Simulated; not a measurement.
**Single-point calculation, with input and output: Mo**

Mo (1 atom in the cell), computed with DFT, RPBE, plane waves, PAW, no spin polarisation.

The structure derives from an entry of the Crystallography Open Database. Figures and captions count atoms from 1; the log counts them from 0 in places.

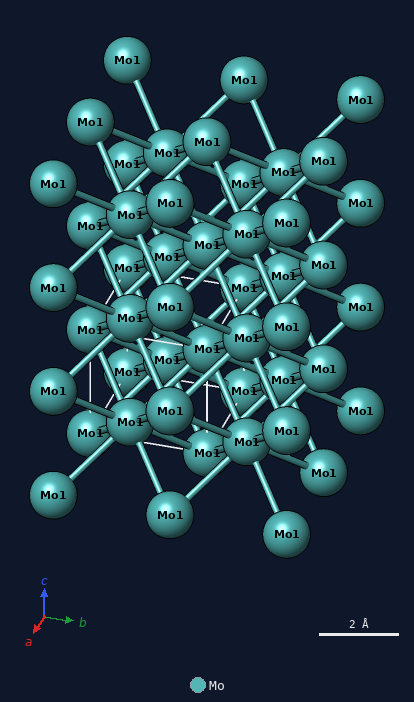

The input geometry (ball-and-stick view of the cell 2 times as large as that of the calculation, set on its symmetry axes, repeated 2 × 2 × 3, seen at an oblique angle; atoms are numbered from 1 in the order of the input). An atom can appear more than once, as a periodic image.

The input:
```yaml
crystal:
  lattice:
    - [-1.5555908436, 1.5555908436, 1.5555908436]
    - [1.5555908436, -1.5555908436, 1.5555908436]
    - [1.5555908436, 1.5555908436, -1.5555908436]
  atoms:
    - { symbol: Mo, position: [0.0, 0.0, 0.0] }
basis:
  ecutwfc: 420
kpoints:
  mp_grid: { grid: [18, 18, 18] }
hamiltonian:
  xc: rpbe
scf:
  occupations: { method: cold, width: 0.2 }
output:
  forces: true
  eigenvalues: true
  stress: true
accuracy: medium
```

Machine: 2 threads of Intel Xeon (Granite Rapids), 16 GiB of memory available, shared host.

Launch command:
```bash
dft run input.yaml --threads 2 --pin off --max-ram 5120MiB --backend cpu --events-out ev --progress --plain --runs-dir out
```

What the program printed:
```
Engine: dft, x86_64-unknown-linux-gnu
Pseudopotentials: kind: paw
Pseudopotential: Mo, paw, valence charge 14, recommended cutoff 420 eV (normal), Mo.paw
Functional definition: RPBE
  parameter kappa = 0.804
  parameter beta = 0.06672455060314922
  exchange = rpbe_x(kappa = kappa, mu = beta*pi^2/3)
  correlation = pbe_c(beta = beta)
Crystal: 1 atoms, lattice volume = 15.057 Å³
Basis set: ecut = 420 eV, 321 PW (Γ), exchange–correlation on 40×40×40 points (8 copies of the dense FFT grid, shifted against one another)
Bands: 11, of which v1, the nominal top of the filled ones, is band 7 counted from 1 (6 counted from 0)
Symmetry: 48 space group operations
Space group: Im-3m (ITA 229), of the structure as read, at distance tolerance 2.5e-5 Å
k-points: 195 of 5832
Non-local potential: Mo, projectors of the file, l = 0: 3, l = 1: 2, l = 2: 2, l = 3: 1
PAW form: soft (Blöchl's): semilocal exchange-correlation on the pseudo side does not see the compensation charge
PAW frozen core: Mo, regenerated for the run's functional, and the local potential with it (the file was generated under x = pbe(κ = 0.804, μ = 0.2195149727645171), c = pbe(β = 0.06672455060314922))
PAW one-centre angular grid: Mo, 590 points (default); XC on 64 Gauss nodes
Initial density: superposition of atomic densities (neutral atoms: chi_scale 0, normalization atom), corrected by the library's trained network
Initial wavefunctions: pseudopotential atomic-orbital guess
Functional: x = rpbe, c = pbe(β = 0.06672455060314922)
SCF iter   1: F=—  HF=-4962.978471 eV  |F-HF|=—  |Δ(HF+E_count)|=         —  Δρ=3.37e-3  dr2=6.90e-4  ethr=1.77e-3  ⟨swp⟩=4.9  Hψ=11623  notcnv=0
preconditioner: auto → none  [metal: Δε(μ)=0.042 eV  Ē_g=8.652 eV  σ=0.200 eV  W_gap=0.13  n_scr=0 (ndim 8)  ℏωp=23.4 eV  f_vac=0.000  D(μ)=0.57/eV (n_scr^D=0)]
SCF iter   2: F=—  HF=-4962.978526 eV  |F-HF|=—  |Δ(HF+E_count)|=   5.57e-5  S|Δr|=    0.00e0  Δρ=1.63e-3  dr2=1.43e-4  ethr=4.93e-6  ⟨swp⟩=2.0  Hψ=4238  notcnv=0
SCF iter   3: F=—  HF=-4962.978548 eV  |F-HF|=—  |Δ(HF+E_count)|=   2.14e-5  S|Δr|=    0.00e0  Δρ=2.92e-4  dr2=1.04e-5  ethr=1.02e-6  ⟨swp⟩=1.5  Hψ=2844  notcnv=0
SCF iter   4: F=—  HF=-4962.978544 eV  |F-HF|=—  |Δ(HF+E_count)|=   3.99e-6  S|Δr|=    0.00e0  Δρ=5.09e-5  dr2=1.26e-7  ethr=7.41e-8  ⟨swp⟩=2.9  Hψ=3510  notcnv=0
SCF iter   5: F=-4962.978544 eV  HF=-4962.978544 eV  |F-HF|=1.02e-9  |Δ(HF+E_count)|=   2.08e-8  S|Δr|=    0.00e0  Δρ=6.32e-6  dr2=1.44e-9  ethr=7.14e-10  ⟨swp⟩=5.1  Hψ=9556  notcnv=0
SCF 1 converged in 5 iterations: F = -4962.978544 eV  dr2 = 1.44e-9
  greatest PAW one-centre occupation: 0.998 electrons in one spin orbital (limit 2), on the Mo atom at site 0 (counted from 0), in its partial waves of l = 0
SCF converged after 5 iterations
Stability not checked: this state was not tested for a lower state beside it, because cold or Methfessel-Paxton smearing, or corrected tetrahedra, fill the levels in a way that the test cannot read (fill_not_monotonic; see scf.lower_state_search)
Free energy (F): -4962.978544 eV
Harris-Foulkes:  -4962.978544 eV  (|F-HF|=1.02e-9)
Internal energy: -4962.978557 eV  (E = F + TS)
E sigma→0 (E₀):  -4962.978548 eV
Entropy (-TS):   0.000013 eV (0.013 meV/atom)
Fermi energy:    22.137013 eV
--- Per-component energies (eV) ---
  E_band       = -41.436049
  E_kinetic    = 442.796210
  E_local      = -755.831491  (includes V_loc(G=0)·N_el)
  E_nonlocal   = 141.909178
  E_hartree    = 251.516089
  E_xc         = -184.413058
  E_vxc        = -229.984887  (∫ρ·V_xc dr)
  E_paw        = -3208.186245  (= ΣΔE_a)
  E_vpaw       = -143.357669  (= ΣTr[D̂ρ^β])
  E_aug_tail   = 0.000048  (compensation charges beyond the density's cutoff)
  E_ewald      = -1650.678206
  E_core_change = -0.091083  (= ΣΔE_core)
  E_smearing   = 0.000013  (= −TS)
  E_closure    = -0.000000  (closes the sum)
  Σ components = -4962.978544   (vs F -4962.978544, Δ=0.00e0)
--- Forces (eV/Å), atoms counted from 1 ---
  atom   1  Mo    -0.00000000     0.00000000     0.00000000
  max |Σ_I F_I| component: 2.26e-32 eV/Å
--- Stress (GPa, compression-positive) ---
       17.233258       0.000000       0.000000
       -0.000000      17.233258       0.000000
        0.000000       0.000000      17.233258
  P = ⅓ Tr σ = 17.2333 GPa (172.333 kbar)
--- Band table (eV; the first three rows and the last of 195) ---
  k-point 0: bands = ["-39.1936", "-12.3632", "-12.3632", "-12.3632", "14.7814", "20.6742", "20.6742", "20.6742", "23.8445", "23.8445", "36.8482"]
  k-point 1: bands = ["-39.1846", "-12.4143", "-12.3788", "-12.3636", "14.9242", "20.5921", "20.6611", "20.8091", "23.7198", "23.8461", "36.9579"]
  k-point 2: bands = ["-39.1585", "-12.5598", "-12.4235", "-12.3648", "15.3305", "20.3642", "20.6039", "21.2082", "23.4468", "23.8569", "37.2258"]
  k-point 194: bands = ["-38.6725", "-13.4397", "-13.4397", "-13.4397", "16.3883", "16.3883", "26.2931", "26.2931", "26.2931", "31.4739", "31.4739"]
```

Results in brief:

```csv
quantity,value
outcome,converged
space group (tolerance 0.01 Å),Im-3m (229)
electrons treated,14
free energy,−4962.9785 eV
Fermi energy,22.137 eV
gap on the k-point mesh,none (metallic)
pressure,17.23 GPa
largest force (length of the vector),under 0.001 eV/Å
wall time,0.72 s (CPU time 1.2 s)
peak memory,0.34 GiB
```

Notes:

Settings chosen away from the usual ones: scf.occupations.method set to cold (from gaussian); scf.occupations.width set to 0.2 (from 0.1); accuracy set to medium; hamiltonian.xc set to rpbe (from lda). These settings are looser than, or depart from, a standard set-up, so the numbers are not reference values for this system.
